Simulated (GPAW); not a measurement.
# Refractive index and extinction of SiC

Moissanite 3C (SiC) in the cubic space group F4̄3m, a = 4.358 Å. GPAW computed the response with LDA, with local fields in the random-phase approximation (RPA), on a mesh of 20 × 20 × 20 k-points, with Lorentzian lines of 0.20 eV full width, widened afterwards by a Gaussian of 0.37 eV to dampen the ripples of the k-mesh. The curves follow from the dielectric function.

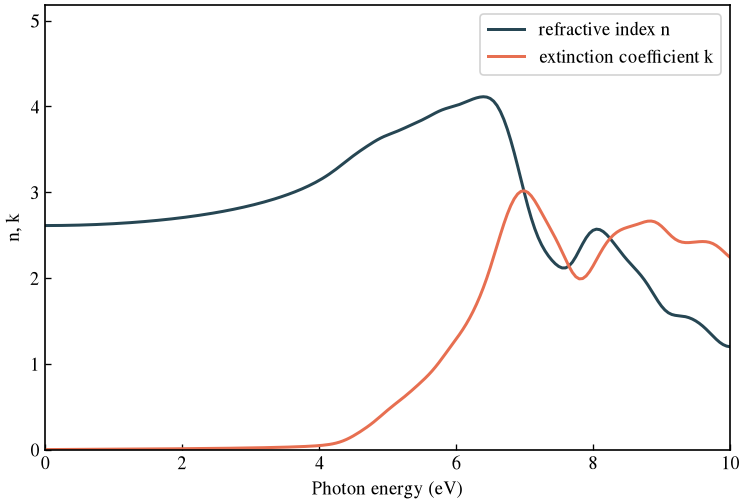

Far below the gap n is 2.61, and at 3 eV it has grown to 2.84. The smallest vertical gap on the mesh is 4.51 eV. n is largest at 6.4 eV, with 4.11. k, which sets how fast the wave dies away, is largest at 7.0 eV (3.02).

Weak waves in the curves can still stem from the k-mesh. Excitons, which would raise the index near the gap, are left out. The smallest gap of all, 1.31 eV on the mesh, is indirect; the weak absorption that sets in there needs phonons and is missing here. LDA as a rule gives too small a gap, and with it too large a refractive index.

Measured cost of this study's runs, whether or not they are used above (GPAW, LDA, SiC, 2 atoms, cutoff 450 eV), all on 1 thread of AMD EPYC 9R45 (Zen 5), shared host:

| run | k-mesh | local-field cutoff | wall time |
| --- | --- | --- | --- |
| SCF | 9×9×9 | – | 2.2 s |
| states at fixed density | 20×20×20 | – | 16 s |
| dielectric function | 20×20×20 | 60 eV | 3.5 s |

Each time is that of one step. Some steps read the files of earlier runs, which need not all be listed here.
